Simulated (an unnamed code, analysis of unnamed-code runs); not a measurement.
# Charge state +1 of V_S (site 2) in Li9S3N (Pm-3m), part 2 of 2

How does the lattice of Li9S3N (Pm-3m) respond to V_S (site 2) at charge +1, and which states lie at the filling edge? The model is a cell of 208 host atoms with 1 S taken out.

unnamed code; plane-wave PAW DFT, PBEsol; relaxation and single points of a defect supercell at fixed charge in a uniform background.

So far: Starting point; Geometry, PBEsol.

## Step 3: Levels and charges at this geometry

Level of this step: plane-wave PAW DFT, PBEsol; single point of a charged defect supercell on the structure relaxed with PBEsol (unnamed code).

This run also reports how far each state near the gap is spread, and the spin density at the nuclei.

The input, qp1_M1.point/input.yaml:

```yaml
crystal:
  checkpoint: "../qp1_M1.relax_smeared.run"
  host: checkpoint
total_charge: 1
basis:
  ecutwfc: 420
  xc_grid: 2
hamiltonian:
  xc: pbesol
kpoints:
  mp_grid: { grid: [1, 1, 1] }
magnetization:
  spin_polarized: true
  initial_magnetization: 1
  spin_locking: { lock_magnetization: hard }
scf:
  occupations: { method: fermi_dirac, width: 0.01 }
  max_iter: 60
output:
  forces: true
  eigenvalues: true
  charged_corrections:
    epsilon: 4.54
    static_epsilon: 11.18
    defect_position: [0.25, 0.75, 0.5]
  eigenstates: { localisation: true }
  populations: true
  efg: {}
  band_densities: [{ bands: [v1, v1] }, { bands: [c1, c1] }]
  write_density: true
  write_potential: true
  volumetric_format: npy
  elf: true
checkpoint:
  read: "../qp1_M1.relax_smeared.run"
  write: "../qp1_M1.point.run"
  compress: false
  write_wavefunctions: false
  write_every: 100000
```

On the command line:

```bash
$ dft run input.yaml --threads 4 --pin off --max-ram 15073MiB --backend cpu --events-out ev --progress --plain --runs-dir out
```

Numbers of over 12 decimals in the logs are rounded to 6 here.

The log of the run:

```text
[...]
crystal.checkpoint: the structure is that of <dir>, a `relax` run, at its step 4: its result, under pbesol at a charge of 1 e; 207 atoms read, 0 with a starting moment; crystal.structure_sha256 for this input is
[...]
Crystal: 207 atoms, lattice volume = 2596.805 Å³
Basis set: ecut = 420 eV, 50701 PW (Γ), exchange–correlation on 216×216×216 points (8 copies of the dense FFT grid, shifted against one another)
Bands: 604, of which v1, the nominal top of the filled ones, is band 397 counted from 1 (396 counted from 0)
Symmetry: 1 space group operations
[...]
k-points: 1
[...]
Stability of the state it starts from, as read at its close in the collinear treatment: not read negative (Ritz values of 1 − χ₀K, real part plus size of imaginary part, from 1.1 to 1.6, by its mixing steps under no symmetry); [...]
Starting moments: Σ|m| = 1 μB on 207 of 207 sites; this step starts from the density that it was given
[...]
SCF iter   1: F=—  HF=-77098.753256 eV  |F-HF|=—  |Δ(HF+E_count)|=         —  Δρ=4.47e-7 (↑4.42e-7 ↓4.47e-7)  dr2=2.31e-8  dr2_m=2.74e-11  M=1.000 μB ∫|m|=1.052 μB  β_m=0.30  ethr=9.14e-12  ⟨swp⟩=4.0  Hψ=2768  notcnv=0
[...]
SCF iter   2: F=-77098.753256 eV  HF=-77098.753256 eV  |F-HF|=2.33e-9  |Δ(HF+E_count)|=   1.43e-9  Δρ=2.01e-7 (↑1.94e-7 ↓2.01e-7)  dr2=3.99e-9  dr2_m=1.75e-11  M=1.000 μB ∫|m|=1.052 μB  ethr=2.91e-12  ⟨swp⟩=5.5  Hψ=3886  notcnv=0
SCF 1 converged in 2 iterations: F = -77098.753256 eV  dr2 = 3.99e-9
[...]
SCF converged after 2 iterations
[...]
Magnetization: 1.0000 μB (397.0000 up, 396.0000 down)
Absolute magnetization: 1.0516 μB (∫|ρ↑−ρ↓|, with the PAW one-centre terms)
[...]
Per-site moments (μB) at R_I (Å): [(-5.359991337407726e-6, 0.843488), (2.739929524550142e-5, 0.835073), (1.730739261995926e-5, 0.842791), [... 204 left out ...]
Free energy (F): -77098.753256 eV
[...]
Internal energy: -77098.753256 eV  (E = F + TS)
E sigma→0 (E₀):  -77098.753256 eV
Fermi energy:    4.811428 (↑ 5.191620, ↓ 4.446801) eV
[...]
--- Forces (eV/Å), atoms counted from 1 ---
  atom   1  Li    -0.00053941    -0.00015901    -0.00012033
  atom   2  Li    -0.00095471     0.00078330    -0.00041020
  [... 53 atoms left out ...]
  atom  56  Li     0.00096884     0.00118923    -0.00008666
  [... 3 atoms left out ...]
  atom  60  Li     0.00104512    -0.00135117    -0.00047187
  atom  61  Li    -0.00037502     0.00134694     0.00028707
  [... 4 atoms left out ...]
  atom  66  Li    -0.00029127     0.00028663    -0.00067907
  [... 2 atoms left out ...]
  atom  69  Li     0.00036155     0.00083725    -0.00012821
  [... 9 atoms left out ...]
  atom  79  Li    -0.00079789     0.00131734     0.00070628
  [... 3 atoms left out ...]
  atom  83  Li    -0.00069459    -0.00141831     0.00033786
  [... 6 atoms left out ...]
  atom  90  Li    -0.00062700    -0.00161546     0.00009426
  atom  91  Li     0.00019784    -0.00017099    -0.00038046
  [... 2 atoms left out ...]
  atom  94  Li     0.00004221    -0.00086972    -0.00021633
  [... 113 atoms left out ...]
  max |Σ_I F_I| component: 8.24e-6 eV/Å
--- PAW observables at the nuclei: V_zz in 10²¹ V/m², potentials from the cell's mean, atoms counted from 1 ---
  [... 110 lines on atoms farther from the defect left out ...]
  atom  56  Li V_zz =    -0.340494   η = 0.4769   by run symmetry: allowed
            electrostatic potential = -165.810107 V   contact ρ = 93.140807 e/Å³   contact ρ_s (e/Å³): all electrons +0.024398, valence +0.022807
  [... 6 lines on atoms farther from the defect left out ...]
  atom  60  Li V_zz =    -0.340450   η = 0.4772   by run symmetry: allowed
[...]
atom  61  Li V_zz =    -0.340322   η = 0.4754   by run symmetry: allowed
[...]
atom  66  Li V_zz =    +0.025096   η = 0.0128   by run symmetry: allowed
[...]
atom  69  Li V_zz =    -0.340325   η = 0.4760   by run symmetry: allowed
[...]
atom  79  Li V_zz =    -0.340472   η = 0.4774   by run symmetry: allowed
[...]
atom  83  Li V_zz =    -0.340472   η = 0.4767   by run symmetry: allowed
[...]
atom  90  Li V_zz =    -0.340416   η = 0.4758   by run symmetry: allowed
[...]
atom  91  Li V_zz =    +0.025231   η = 0.0163   by run symmetry: allowed
[...]
atom  94  Li V_zz =    -0.340268   η = 0.4754   by run symmetry: allowed
[...]
--- Charged-cell corrections in eV (Makov–Payne, q = +1.000 e, ε = 4.540 of the electrons, 11.180 with the ions) ---
[...]
E_corr1          = +0.333242  (monopole, q²α_M/2εL)
  F Makov-Payne    = n/a  (the rows are of the electrons' constant alone; dft place-levels tells what screens the charge)
[...]
--- Band table (eV) ---
[...]
--- Löwdin populations: 207 sites ---
  site symbol       q [e]    m [muB]
     0     Li      2.3600     0.0000
     1     Li      2.3626     0.0028
  [... 53 atoms left out ...]
    55     Li      2.3903     0.0567
  [... 3 atoms left out ...]
    59     Li      2.3903     0.0567
    60     Li      2.3905     0.0570
  [... 4 atoms left out ...]
    65     Li      2.3855     0.0374
  [... 2 atoms left out ...]
    68     Li      2.3904     0.0569
  [... 9 atoms left out ...]
    78     Li      2.3902     0.0566
  [... 3 atoms left out ...]
    82     Li      2.3903     0.0567
  [... 6 atoms left out ...]
    89     Li      2.3904     0.0569
    90     Li      2.3855     0.0375
  [... 2 atoms left out ...]
    93     Li      2.3905     0.0570
  [... 113 atoms left out ...]
  spilling = 0.016032 (of n_electrons = 793.000000)
--- Band densities, each state counted as filled ---
  window                                       electrons  max residual (eV)  cut levels
  bands: [v1, v1]                    1.000000 + 1.000000             4.8e-5           0
  bands: [c1, c1]                    1.000000 + 1.000000             3.7e-6           0
```

It took 2.1 min on 4 threads of Arm Neoverse V1, shared host; peak memory 7 GiB.

From eigenstates.tsv, first k-point; energies on the run's zero. The participation number counts the atoms that a state is spread over, of 207; bands count from 0.

```
spin  band  energy (eV)  occupation  participation  largest share on  share
down   390        3.520        1.00           29.3               N25   0.08
down   391        3.523        1.00           30.9              N129   0.07
down   392        3.523        1.00           30.9               N25   0.07
down   393        3.619        1.00           41.9              N129   0.06
down   394        3.623        1.00           44.2               N25   0.05
down   395        3.623        1.00           44.2              N155   0.05
down   396        5.260        0.00           22.2              Li61   0.07
down   397        6.031        0.00          173.9              Li33   0.01
down   398        6.125        0.00          169.8              Li61   0.01
down   399        6.630        0.00          123.5              Li65   0.02
down   400        7.299        0.00           43.9              Li69   0.05
  up   391        3.522        1.00           30.5              N129   0.07
  up   392        3.522        1.00           30.5               N25   0.07
  up   393        3.618        1.00           41.5              N129   0.06
  up   394        3.622        1.00           43.7               N25   0.05
  up   395        3.622        1.00           43.7              N155   0.05
  up   396        4.363        1.00           20.4              Li61   0.07
  up   397        6.021        0.00          174.2              Li33   0.01
  up   398        6.057        0.00          176.9             Li109   0.01
  up   399        6.617        0.00          122.0              Li65   0.02
  up   400        6.888        0.00           17.0              Li66   0.14
  up   401        6.997        0.00           26.1              Li69   0.08
```

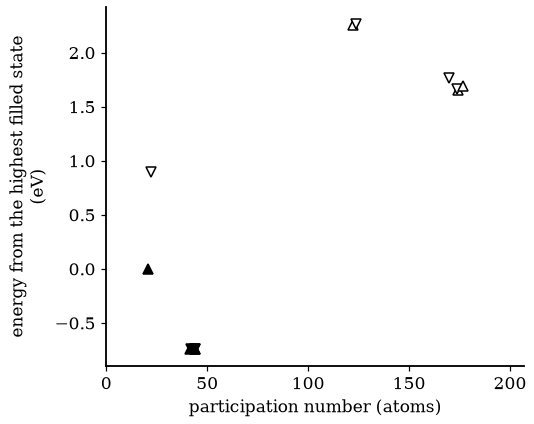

States next to the filling edge at the first k-point: energy against spread. Filled marks are occupied, open marks empty; triangles up and down are the spins.

Under PBEsol at the zone centre alone, the highest filled state is spin up, spread over 20 of 207 atoms, and the lowest empty one, 0.90 eV above it, is spin down, spread over 22 of 207 atoms.

Valence electrons by atom (Löwdin), nearest atoms first, with the excess over far atoms of the same element, which can also hold differences between inequivalent host sites (the log counts sites from 0):

```
atom  distance from the centre (Å)  electrons  excess
Li69                          2.60      2.390   0.030
Li94                          2.60      2.390   0.030
Li61                          2.60      2.390   0.030
Li56                          2.60      2.390   0.030
Li79                          2.60      2.390   0.030
Li60                          2.60      2.390   0.030
Li90                          2.60      2.390   0.030
Li83                          2.60      2.390   0.030
```

The atoms' spheres hold 0.17 of the 1 μB, none over 0.02 μB.

Isotropic hyperfine couplings from the contact spin densities (Fermi contact term with core polarisation, no dipolar part), the largest:

```
atom  isotope  distance from the centre (Å)  contact spin density (e/Å³)  A (MHz)
Li91      7Li                          2.91                       0.0343      8.8
Li66      7Li                          2.91                       0.0342      8.8
Li61      7Li                          2.60                       0.0246      6.3
Li94      7Li                          2.60                       0.0246      6.3
Li69      7Li                          2.60                       0.0246      6.3
Li90      7Li                          2.60                       0.0245      6.3
Li83      7Li                          2.60                       0.0244      6.3
Li56      7Li                          2.60                       0.0244      6.3
Li60      7Li                          2.60                       0.0244      6.3
Li79      7Li                          2.60                       0.0243      6.3
```

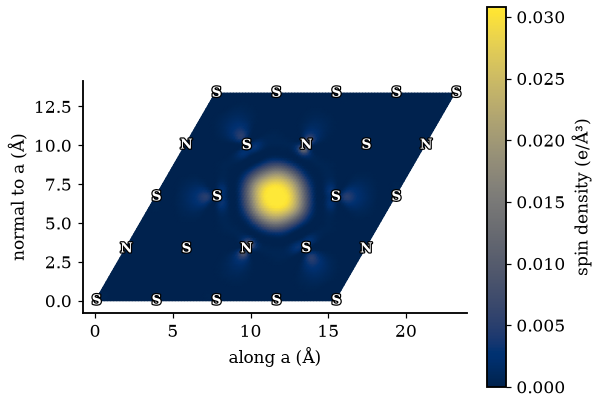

Spin density in the ac plane at fractional y = 0.750, through the centre, with atoms of S and N within 0.45 Å of it.

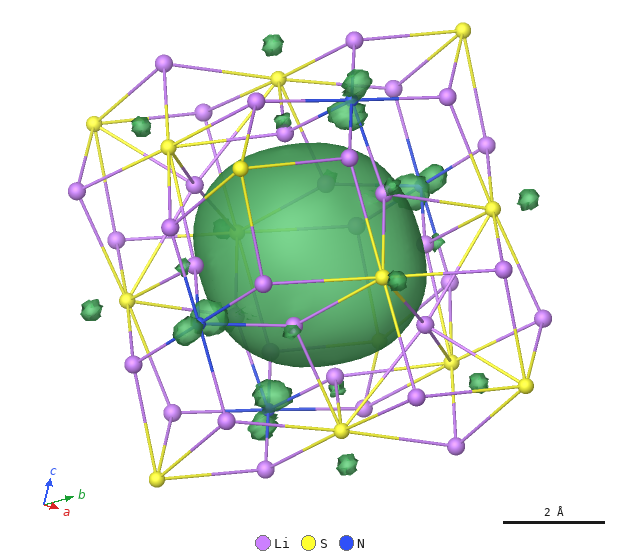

Surface of spin density = 0.0044 e/Å³, which holds about 70 % of the integral of its size. Atoms within 5.5 Å of the centre are drawn.

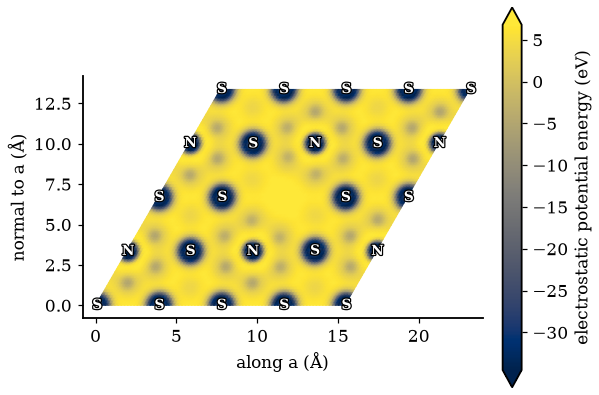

Electrostatic potential energy in the ac plane at fractional y = 0.750, through the centre, with atoms of S and N within 0.45 Å of it. With pseudopotentials it is smooth inside the atoms' cores, unlike the true potential.

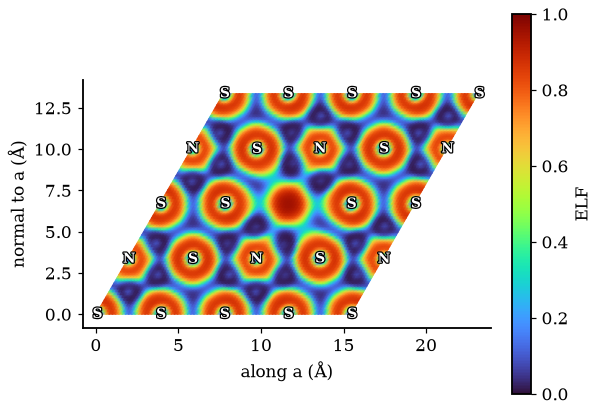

ELF in the ac plane at fractional y = 0.750, through the centre, with atoms of S and N within 0.45 Å of it. It is the smooth field of the valence electrons, not physical close to the nuclei.

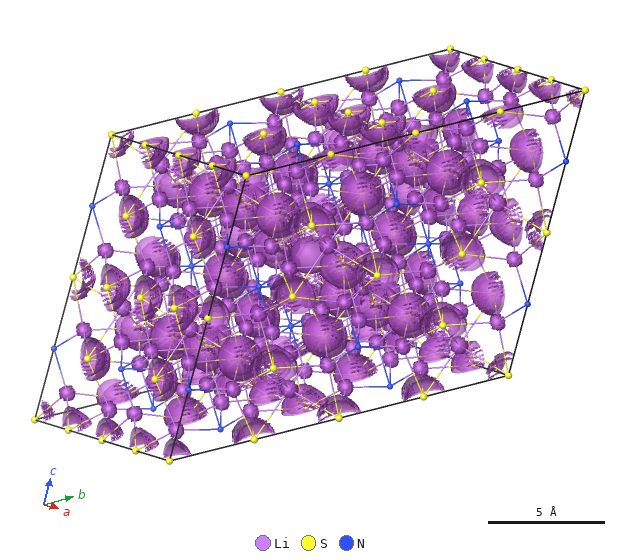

Surface of ELF = 0.85.

From the caveats of place-levels on the PBEsol run of this state at the zone centre alone, each cut to its opening words:

- charge +1 (1 μB): its only k-point is the zone centre, where a defect's energies can be off by tenths of an eV or more

## Step 4: Results

```json
{"charge": "+1", "total moment": "1.00 μB, locked in the input", "energy gained in the first finished relaxation of this state as set up": "0.84 eV, from the randomly displaced start", "largest displacement from the ideal sites": "0.19 Å", "atoms nearest to the centre": "Li 2.60, Li 2.60, Li 2.60, Li 2.60, Li 2.60, Li 2.60, Li 2.60, Li 2.60 Å", "correction by place-levels, image charge and alignment (PBEsol)": "0.06 eV", "highest filled state at the first k-point": "spin up, spread over 20 of 207 atoms", "lowest empty state at the first k-point": "0.90 eV above it, spin down, spread over 22 of 207 atoms", "largest contact hyperfine coupling": "8.8 MHz (7Li, Li91)"}
```

At charge +1 the cell relaxes by 0.84 eV from its start (a figure that depends in part on that start) in its first finished relaxation; after the last one (PBEsol) atoms stand up to 0.19 Å from the ideal sites; at the first k-point the highest filled state is spread over 20 of 207 atoms and the lowest empty one lies 0.90 eV above it. place-levels (PBEsol) holds charge +1 at 1 μB, and puts (+1/0) at 1.20 eV above the valence top, with a gap of 2.37 eV. The energy fell by 0.842 eV from the randomly displaced start; against the sites as typed, Li66 ends farthest off, by 0.19 Å. Against a neutral run at the same places, place-levels reads the difference in charge as narrow (1.56 Å where it is widest against the cell, wide from 2.18 Å); the carrier so read can be that of either run. Limits: PBEsol makes the gap too small and tends to spread out bound carriers.

[Logs are printed without paths, hosts, clocks, repeated set-up lines and the standing remarks that a program may print on its own settings, such as how far it seeks lower states.]

[Hosts, paths, dates, database ids (printed as entryN), source tags and the programs' standing remarks are cut or masked in the printed files.]

[A defect's name tells the site on which it was built; relaxed atoms can leave that site.]

[For some hosts the program warned that the k-mesh of the response run may be too coarse for force constants and the static dielectric constant; such warnings are not shown here.]
